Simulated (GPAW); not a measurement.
# How ZnSe (Stilleite) absorbs and reflects light

Wanted: where ZnSe (Stilleite) starts to absorb, how strongly, and its refractive index.

Method: DFT, LDA, plane-wave PAW (GPAW data sets), scalar-relativistic, RPA, optical limit, in GPAW 26.7.0.

## 1. The starting structure

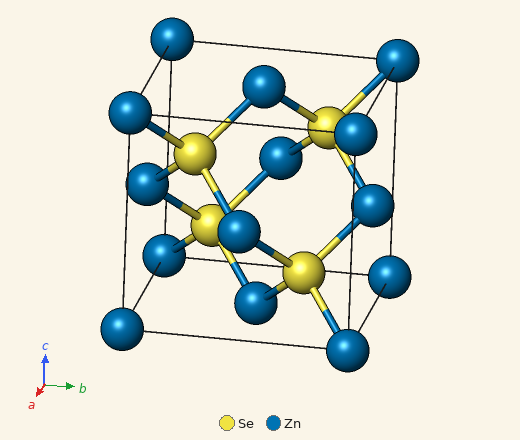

The starting structure, seen slightly off an axis (selenium yellow, zinc blue). This picture shows the conventional cell, with its axes. Bonds to atoms that aren't drawn are left out. Some periodic images of atoms are drawn too.

Coordinates:

```xyz
2
Lattice="0.0000 2.8338 2.8338 2.8338 0.0000 2.8338 2.8338 2.8338 0.0000" Properties=species:S:1:pos:R:3 pbc="T T T"
Se    4.2507    4.2507    4.2507
Zn    0.0000    0.0000    0.0000
```

## 2. Dielectric function, RPA

Transitions between filled and empty bands, summed over the zone, give the optical response, so mesh, band count and broadening shape it.

The induced potential is part of this response.

df.py reads:

```python
from gpaw.response.df import DielectricFunction

df = DielectricFunction('full.gpw', frequencies={'type': 'nonlinear', 'domega0': 0.03, 'omega2': 8},
                        ecut=50,
                        eta=0.15,
                        nbands=32,
                        txt='df.txt')
for direction in ['x', 'z']:
    df.get_dielectric_function(xc='RPA', direction=direction, filename=f'df_{direction}.csv')
```

Launch:

```
$ OMP_NUM_THREADS=1 python df.py
```

Numbers of over 12 decimals in the logs are rounded to 6 here.

The log of the run:

```text
Using integrator: PointIntegrator
NonLinearFrequencyDescriptor(from 0.000 to 49.462 eV, 464 points)
Nonperiodic BCs:  [False False False]
Using integrator: PointIntegrator
NonLinearFrequencyDescriptor(from 0.000 to 49.462 eV, 464 points)
Nonperiodic BCs:  [False False False]

Calculating chi0 body with:
    Ground state adapter containing:
    Number of spins: 1
    Number of kpoints: 1331
    Number of irreducible kpoints: 56
    Number of completely occupied states: 9
    Number of partially occupied states: 9

    Linear response parametrization:
    q_c: [0.0, 0.0, 0.0]
    Number of frequency points: 464
    Planewave cutoff: 50.0
    Number of bands: 32
    Number of planewaves: 27
    Broadening (eta): 0.15

Integrating chi0 body.

Symmetries of q_c:
    Direct symmetries (Uq -> q): 24
    Indirect symmetries (TUq -> q): 24
In total 48 allowed symmetries.

56 groups of equivalent kpoints. 95.792637% reduction.

Integral kind: spectral function

Calculating chi0 optical extensions with:
    Ground state adapter containing:
    Number of spins: 1
    Number of kpoints: 1331
    Number of irreducible kpoints: 56
    Number of completely occupied states: 9
    Number of partially occupied states: 9

    Linear response parametrization:
    Number of frequency points: 464
    Planewave cutoff: 50.0
    Number of bands: 32
    Number of planewaves: 27
    Broadening (eta): 0.15
Integrating chi0 head and wings.

Symmetries of q_c:
    Direct symmetries (Uq -> q): 24
    Indirect symmetries (TUq -> q): 24
In total 48 allowed symmetries.

56 groups of equivalent kpoints. 95.792637% reduction.

Integral kind: spectral function wings
```

Run time: 7.5 s. Hardware: 1 thread of Arm Neoverse V2, shared host; peak memory 0.23 GiB.

This step gave:

| Quantity | Value |
| --- | --- |
| electronic dielectric constant ε∞, mean over x, y and z (by symmetry where fewer were run) | 7.709 |
| main peak of Im epsilon, first axis | 5.231 eV |

Some rows of df_x.csv (energy; Re and Im without local fields; Re and Im with them):

```text
0.000000, 8.446704, -0.000000, 7.709213, 0.000000
0.429336, 8.612802, 0.137651, 7.871246, 0.135043
0.878195, 9.316102, 0.906054, 8.563547, 0.908508
1.347938, 8.458407, 0.699345, 7.647671, 0.691492
1.840057, 9.392416, 2.759475, 8.535592, 2.751734
2.356191, 9.687518, 2.209097, 8.692883, 2.158577
2.898142, 10.858198, 3.428185, 9.669454, 3.253258
3.467895, 8.972691, 5.065569, 7.653505, 4.732869
4.067647, 6.025180, 6.471676, 4.740616, 6.098151
4.699832, 8.423375, 8.842445, 6.559306, 7.432713
5.367152, 3.289005, 12.762057, 3.048146, 10.193225
6.072622, -3.262572, 8.125778, -2.795798, 7.312223
6.819608, 0.997193, 8.036539, 1.111638, 5.268596
7.611886, -3.458009, 5.962994, -1.857960, 5.505941
8.453705, -2.823055, 3.523779, -1.826480, 3.475401
9.349861, -1.738712, 2.651254, -1.079335, 2.456220
10.305790, -1.761517, 1.910254, -1.141248, 2.034072
11.327680, -1.095741, 1.293565, -0.738997, 1.367445
12.422601, -0.827636, 0.906063, -0.611811, 1.038356
13.598673, -0.511657, 0.722782, -0.356076, 0.770609
```

The Im ε, E ∥ x or z has structure finer than the step of the table below, so its rows give means over 1 eV, whole bins alone (the curve runs from 0 to 14.0 eV). Peaks (eV: height): 3.2: 7.57, 3.8: 8.36, 5.2: 11.3, 7.4: 6.25.

Values under the direct gap are tails of Lorentzian lines. Im ε, E ∥ x or z against photon energy; means over each step:

| photon energy (eV) | Im ε, E ∥ x or z |
| --- | --- |
| 1 | 0.865 |
| 2 | 1.89 |
| 3 | 4.48 |
| 4 | 6.35 |
| 5 | 8.72 |
| 6 | 7.89 |
| 7 | 5.44 |
| 8 | 4.42 |
| 9 | 2.75 |
| 10 | 2.05 |
| 11 | 1.51 |
| 12 | 1.28 |
| 13 | 0.910 |

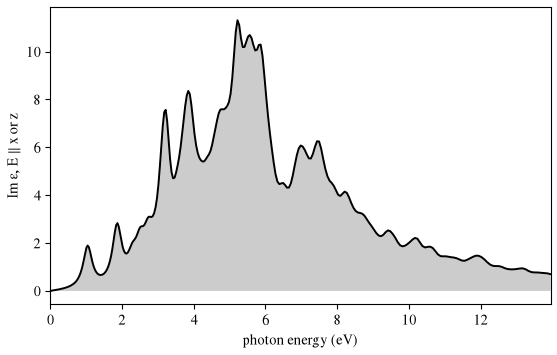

Im ε, E ∥ x or z against photon energy.

The Re ε, E ∥ x or z by photon energy:

| photon energy (eV) | Re ε, E ∥ x or z |
| --- | --- |
| 0 | 7.71 |
| 1 | 8.27 |
| 2 | 7.47 |
| 3 | 10.4 |
| 4 | 4.66 |
| 5 | 6.46 |
| 6 | -2.61 |
| 7 | 0.266 |
| 8 | -1.66 |
| 9 | -1.67 |
| 10 | -0.792 |
| 11 | -0.840 |
| 12 | -0.707 |
| 13 | -0.409 |

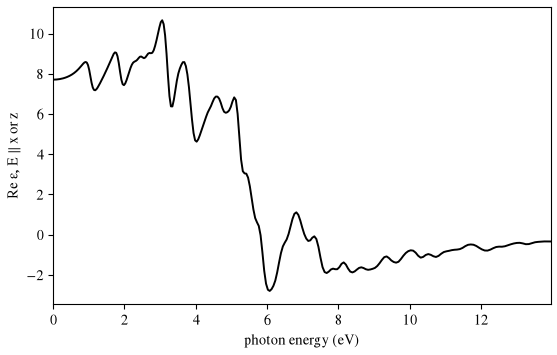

Re ε, E ∥ x or z against photon energy.

The Im ε, E ∥ x or z has structure finer than the step of the table below, so its rows give means over 1 eV, whole bins alone (the curve runs from 0 to 14.0 eV). Peaks (eV: height): without local fields 3.2: 7.90, 3.8: 8.98, 5.2: 14.4, 6.9: 8.63; with local fields 3.2: 7.57, 3.8: 8.36, 5.2: 11.3, 7.4: 6.25.

Values under the direct gap are tails of Lorentzian lines. The Im ε, E ∥ x or z by photon energy; means over each step:

| photon energy (eV) | without local fields | with local fields |
| --- | --- | --- |
| 1 | 0.865 | 0.865 |
| 2 | 1.91 | 1.89 |
| 3 | 4.71 | 4.48 |
| 4 | 6.89 | 6.35 |
| 5 | 10.9 | 8.72 |
| 6 | 9.33 | 7.89 |
| 7 | 7.39 | 5.44 |
| 8 | 4.80 | 4.42 |
| 9 | 2.78 | 2.75 |
| 10 | 2.09 | 2.05 |
| 11 | 1.43 | 1.51 |
| 12 | 1.16 | 1.28 |
| 13 | 0.828 | 0.910 |

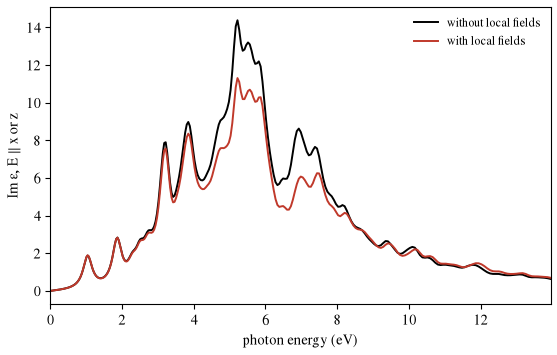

Im ε, E ∥ x or z against photon energy.

Values under the direct gap are tails of Lorentzian lines. The loss function −Im 1/ε at q → 0, E ∥ x or z by energy loss; read off at these points:

| energy loss (eV) | loss function −Im 1/ε at q → 0, E ∥ x or z |
| --- | --- |
| 0.0 | 0 |
| 1.0 | 0.0244 |
| 2.0 | 0.0332 |
| 3.0 | 0.0330 |
| 4.0 | 0.0996 |
| 5.0 | 0.0756 |
| 6.0 | 0.108 |
| 7.0 | 0.164 |
| 8.0 | 0.210 |
| 9.0 | 0.272 |
| 10.0 | 0.431 |
| 11.0 | 0.517 |
| 11.6 | 0.663 |
| 12.0 | 0.561 |
| 13.0 | 0.910 |

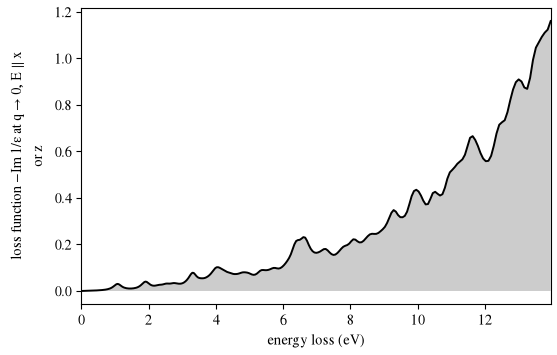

Loss function −Im 1/ε at q → 0, E ∥ x or z against energy loss.

Table of refractive index n and extinction k by photon energy:

| photon energy (eV) | n | k |
| --- | --- | --- |
| 0 | 2.78 | 0 |
| 1 | 2.89 | 0.301 |
| 2 | 2.76 | 0.360 |
| 3 | 3.29 | 0.636 |
| 4 | 2.55 | 1.35 |
| 5 | 2.90 | 1.39 |
| 6 | 1.77 | 2.40 |
| 7 | 1.78 | 1.70 |
| 8 | 1.18 | 1.74 |
| 9 | 0.848 | 1.54 |
| 10 | 0.827 | 1.21 |
| 11 | 0.646 | 1.12 |
| 12 | 0.667 | 1.07 |
| 13 | 0.545 | 0.840 |

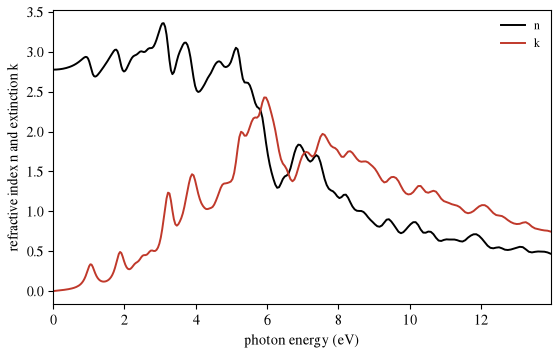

Refractive index n and extinction k against photon energy.

At chosen wavelengths:

| wavelength (nm) | n | k | R (%) | 1/α |
| --- | --- | --- | --- | --- |
| 1064 | 2.69 | 0.239 | 21.3 | 354 nm |
| 800 | 2.90 | 0.140 | 23.9 | 454 nm |
| 532 | 2.96 | 0.356 | 25.1 | 119 nm |
| 405 | 3.36 | 0.786 | 31.5 | 41 nm |
| 365 | 2.76 | 0.883 | 26.0 | 33 nm |
| 248 | 2.89 | 1.385 | 32.2 | 14 nm |
| 193 | 1.39 | 1.616 | 33.2 | 9.5 nm |

Below the direct gap, k and the depth come from the tails of the Lorentzian lines, not from transitions.

Rows near the edge hang on the gap, which this functional as a rule makes too small, and phonon-assisted absorption is left out.

## 3. Summary of results

* electronic dielectric constant ε∞, mean over x, y and z (by symmetry where fewer were run) (RPA): 7.71
* main peak of Im epsilon, first axis: 5.23 eV

What this shows: At this level (LDA, RPA) ZnSe has ε∞ = 7.71 and n = 2.90 at 1550 nm, and Im ε peaks at 5.2 eV. Local fields change the static value along x from 8.45 to 7.71 (-9 %). Distinct maxima of Im ε, read by a parabola through the highest points, lie at 3.21 eV (7.6), 3.85 eV (8.4), 5.23 eV (11) and 5.56 eV (11). Excitons and phonon-assisted transitions are missing; LDA gaps are as a rule too small, which pulls the onset down and ε∞ up. The sum runs over mesh points, so small or evenly spaced maxima can still be ripples of the mesh. In this version of GPAW the matrix elements of the optical limit are incomplete, which can lower ε − 1 by up to a tenth where first-row anions or d states rule, and shift it by more in d metals.

[Machine, clock and banner lines and Python warnings are left out of the logs.]

[Logs are printed without paths, hosts, clocks, repeated set-up lines and the standing remarks that a program may print on its own settings, such as how far it seeks lower states.]

[Hosts, paths, dates, database ids (printed as entryN), source tags and the programs' standing remarks are cut or masked in the printed files.]
